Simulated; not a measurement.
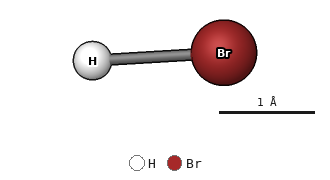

Figure 1. The input geometry (ball-and-stick view, seen at a tilt).

## Geometry relaxation of HBr

The run: geometry relaxation of HBr. Method and program: RKS PBE0-D4/def2-TZVP.

Figures and captions count atoms from 1; the log counts them from 0 in places.

### Output
```
Functional definition: PBE0
  name "PBE0"
  cite "Adamo & Barone, J. Chem. Phys. 110, 6158 (1999) doi:10.1063/1.478522"
  cite "Perdew, Burke & Ernzerhof, Phys. Rev. Lett. 77, 3865 (1996) doi:10.1103/PhysRevLett.77.3865"
  parent pbe
  parameter a = 0.25
  parameter kappa = 0.804
  parameter beta = 0.06672455060314922
  exchange = (1 - a)*pbe_x(kappa = kappa, mu = beta*pi^2/3) + a*exact_x
  correlation = pbe_c(beta = beta)
457 factors; their error is unknown
mean field evaluation 1: about -70054.0288 eV, gradient 6.5e0 eV
mean field evaluation 2: about -70054.0938 eV, gradient 3.6e0 eV
mean field evaluation 4: about -70054.1308 eV, gradient 6.9e-2 eV
mean field evaluation 8: about -70054.5720 eV, gradient 5.7e-3 eV
mean field -70054.57198648 eV, -2574.4580358086 hartree, gradient 2.2e-5 eV, S^2 0.000000; 0 other end points of the search recorded, 0 dependent functions left out
the calculation of the forces begins
reference -70054.57200376 eV, -2574.4580364439 hartree; 18, 18 occupied and 36, 36 virtual orbitals, 457 factors
relax step   1: F+E_penalty+E_count = -70054.57750840 eV  Δ(F+E_penalty+E_count) = +0.000e0 eV  max|allowed force component| = 1.530e-1 eV/Å  Δτ_max = 0.0000 Å  (24 SCF iters, accepted)
these checks for a lower state are left out or cut short: starts, cluster_reference, orbital_swaps, neighbouring_geometries, increment
457 factors; their error is unknown
mean field evaluation 16: about -70054.1322 eV, gradient 2.6e-4 eV
mean field -70054.57275779 eV, -2574.4580641538 hartree, gradient 9.2e-6 eV, S^2 0.000000; 0 other end points of the search recorded, 0 dependent functions left out
the calculation of the forces begins
reference -70054.57277506 eV, -2574.4580647887 hartree; 18, 18 occupied and 36, 36 virtual orbitals, 457 factors
relax step   2: F+E_penalty+E_count = -70054.57827756 eV  Δ(F+E_penalty+E_count) = -7.692e-4 eV  max|allowed force component| = 2.685e-2 eV/Å  Δτ_max = 0.0032 Å  (29 SCF iters, accepted)
these checks for a lower state are left out or cut short: starts, cluster_reference, orbital_swaps, neighbouring_geometries, increment
457 factors; their error is unknown
mean field -70054.57278216 eV, -2574.4580650495 hartree, gradient 9.1e-6 eV, S^2 0.000000; 0 other end points of the search recorded, 0 dependent functions left out
the calculation of the forces begins
reference -70054.57279944 eV, -2574.4580656844 hartree; 18, 18 occupied and 36, 36 virtual orbitals, 457 factors
relax step   3: F+E_penalty+E_count = -70054.57830148 eV  Δ(F+E_penalty+E_count) = -2.392e-5 eV  max|allowed force component| = 1.808e-4 eV/Å  Δτ_max = 0.0007 Å  (29 SCF iters, accepted)
457 factors; their error is unknown
mean field evaluation 32: about -70054.1322 eV, gradient 1.2e-4 eV
```

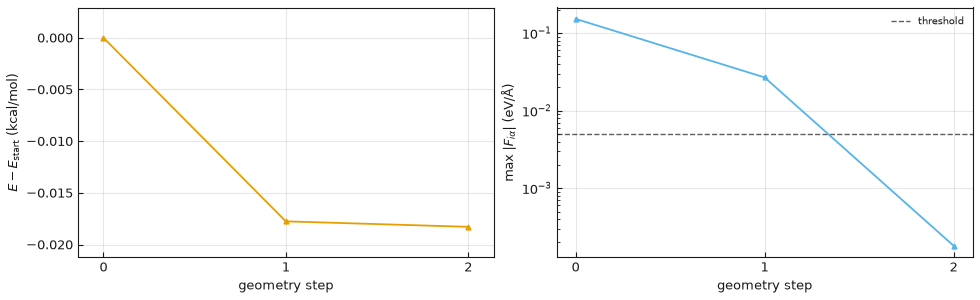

Figure 2. Progress of the relaxation, step by step (the first geometry is step 0 here and step 1 in the log). Over 2 geometry steps the energy falls by 0.02 kcal/mol. Largest force component: 0.15 eV/Å at the start, 0.00018 eV/Å at the end. The atoms keep their places after the best rigid fit (all moves are under 0.005 Å). Among the contacts that change: H1–Br2 1.428 → 1.421 Å. (Atoms are counted from 1 in the order of the input.)

```
mean field -70054.57278216 eV, -2574.4580650495 hartree, gradient 9.1e-6 eV, S^2 0.000000; 1 other end points of the search recorded, 0 dependent functions left out
the calculation of the forces begins
reference -70054.57279944 eV, -2574.4580656844 hartree; 18, 18 occupied and 36, 36 virtual orbitals, 457 factors
Total energy: -70054.57831875 eV, -2574.4582685155 hartree
Atom 0 at    -1.039371     0.404766     2.092906 Å, force     0.000136    -0.000070     0.000181 eV/Å
Atom 1 at    -1.856965     0.824603     1.009758 Å, force    -0.000136     0.000070    -0.000181 eV/Å
Dipole moment:     0.114154    -0.058618     0.151231 e Å
```

### Trajectory as extended XYZ (Å, eV, eV/Å), 3 frames, from step=1 to step=3
```
2
Properties=species:S:1:pos:R:3:forces:R:3 step=1 energy=-70054.57751
H    -1.0371    0.4036    2.0959   -0.1155   0.0593  -0.1530
Br   -1.8592    0.8258    1.0068    0.1155  -0.0593   0.1530
2
Properties=species:S:1:pos:R:3:forces:R:3 step=2 energy=-70054.57828
H    -1.0390    0.4046    2.0934   -0.0203   0.0104  -0.0269
Br   -1.8574    0.8248    1.0092    0.0203  -0.0104   0.0269
2
Properties=species:S:1:pos:R:3:forces:R:3 step=3 energy=-70054.57830
H    -1.0394    0.4048    2.0929    0.0001  -0.0001   0.0002
Br   -1.8570    0.8246    1.0098   -0.0001   0.0001  -0.0002
```

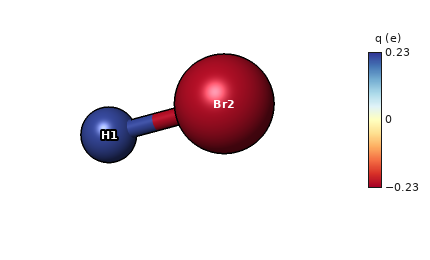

Figure 3. Mulliken charges, as the colour of each atom (ball-and-stick view, seen at a tilt; atoms are numbered from 1 in the order of the input). By element: H +0.22 and Br −0.22 e.

The run was set up as follows.

### Input
```yaml
crystal:
  periodic: [false, false, false]
  atoms:
    - {symbol: H, position_ang: [-1.037108, 0.403604, 2.095904]}
    - {symbol: Br, position_ang: [-1.859228, 0.825765, 1.006760]}
basis:
  gaussian: {orbitals: def2-TZVP}
hamiltonian: {xc: pbe0, dispersion: d4}
relax: {f_tol: 0.005, max_steps: 200}
```

Launched with:
```bash
dft run in.yaml --threads 4 --pin off --events-out ev --progress --plain --max-ram 9574MiB
```

### Results in brief

| quantity | value |
| --- | --- |
| outcome | converged |
| total energy | −70054.5783 eV |
| mean-field energy | −70054.5728 eV |
| dispersion energy | −0.0055 eV |
| SCF solution under orbital rotations | stable |
| largest force (length of the vector) at the end | under 0.001 eV/Å |
| dipole moment | 0.95 D |
| hardware | 4 threads of Arm Neoverse V1, 23 GiB of memory available, shared host |
| wall time | 0.95 s (CPU time 2.9 s) |
| peak memory | 0.47 GiB |
